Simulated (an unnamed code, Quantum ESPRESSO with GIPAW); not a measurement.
# 17O η_Q against bridging angle

All values are calculated: GIPAW with PBEsol, plane-wave PAW files from pslibrary 1.0.0 recipes, without spin-orbit coupling (Quantum ESPRESSO with GIPAW, a patched development version); field gradients by the unnamed code, PAW set soft_2.

Some cells are computed entries of the Materials Project and may be hypothetical forms.

The usual account: A straight bridge is axial, so η_Q tends to zero at 180°. The table holds 9 sites of 9 crystals, from the Crystallography Open Database or the Materials Project.

| crystal | space group | surroundings | bridging angle (°) | 17O η_Q |
| --- | --- | --- | --- | --- |
| AlO(OH) | P1 | bridging Al-O-Al, 118° | 117.6 | 0.09 |
| K2S2O7 | C2/c | bridging S-O-S, 124° | 124.2 | 0.79 |
| GaPO4 | I-4 | bridging Ga-O-P, 131° | 130.8 | 0.42 |
| BPO4 | P3_121 | bridging B-O-P, 137° | 137.0 | 0.30 |
| B2O3 | Cmc2_1 | bridging B-O-B, 138° | 137.9 | 0.20 |
| AlPO4 | P3_221 | bridging Al-O-P, 140° | 140.1 | 0.15 |
| Li2Si2O5 | Ccc2 | bridging Si-O-Si, 159° | 159.1 | 0.14 |
| Al2O3 | Pnnm | bridging Al-O-Al, 180° | 180.0 | 0.24 |
| SrAl2B2O7 | R32 | bridging Al-O-Al, 180° | 180.0 | 0.00 |

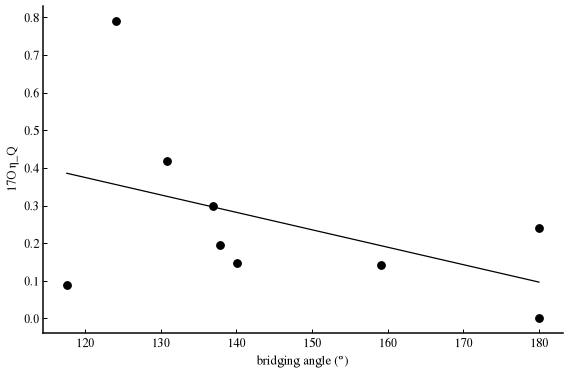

17O η_Q against the bridging angle, with the least-squares line.

**Question.** How well does a straight line hold, and what does it predict for these two sites?

| crystal | space group | surroundings | bridging angle (°) |
| --- | --- | --- | --- |
| BPO4 | P3_121 | bridging B-O-P, 137° | 137.1 |
| AlPO4 | P3_221 | bridging Al-O-P, 141° | 140.6 |

Least squares gives y = 0.931 − 0.00464 x, with r = -0.45 and a scatter of 0.20 r.m.s. over a range of 0.791. The correlation is weak: this one number explains little here, whatever the sign. Farthest from the line is K2S2O7 (bridging S-O-S, 124°), by +0.44.

| crystal | from the line | calculated | miss |
| --- | --- | --- | --- |
| BPO4, P3_121, x = 137.1 | 0.30 | 0.32 | +0.02 |
| AlPO4, P3_221, x = 140.6 | 0.28 | 0.20 | -0.08 |

With so loose a line the test says little. The plain mean of the fitted values, 0.26, would have missed by -0.06 and +0.06, so the line did better. These are static structures at 0 K.

Wall times in the study that this comes from, which may hold more runs than are used here (PBEsol), on shared hosts:

| program | run | formula | atoms | k-mesh | cutoff | hardware | runs | wall time |
| --- | --- | --- | --- | --- | --- | --- | --- | --- |
| unnamed code | SCF and fields at the nuclei | SrAl2B2O7; AlHO2; Al2O3 | 8 to 12 | 4×4×4 to 5×3×7 | 420 eV | 4 threads of Arm Neoverse V2 | 3 | 1.8 to 2.6 s each |
| unnamed code | SCF and fields at the nuclei | B2O3; Li2Si2O5 | 10 to 18 | 3×3×4 to 4×4×4 | 420 eV | 4 threads of Arm Neoverse V1 | 2 | 1.7 to 3 s each |
| unnamed code | SCF and fields at the nuclei | K2S2O7; AlPO4; BPO4 | 18 to 22 | 3×3×3 to 5×5×2 | 420 eV | 8 threads of Arm Neoverse V2 | 3 | 1.2 to 2.4 s each |
| unnamed code | SCF and fields at the nuclei | GaPO4 | 6 | 5×5×5 | 420 eV | 4 threads of Intel Xeon Platinum 8488C (Sapphire Rapids) | 1 | 1.1 s |

Each time is that of one step. Some steps read the files of earlier runs, which need not all be listed here.

[Hosts, paths, dates, database ids (printed as entryN), source tags and the programs' standing remarks are cut or masked in the printed files.]

[This study's Quantum ESPRESSO runs used a patched development version (8.0dev).]
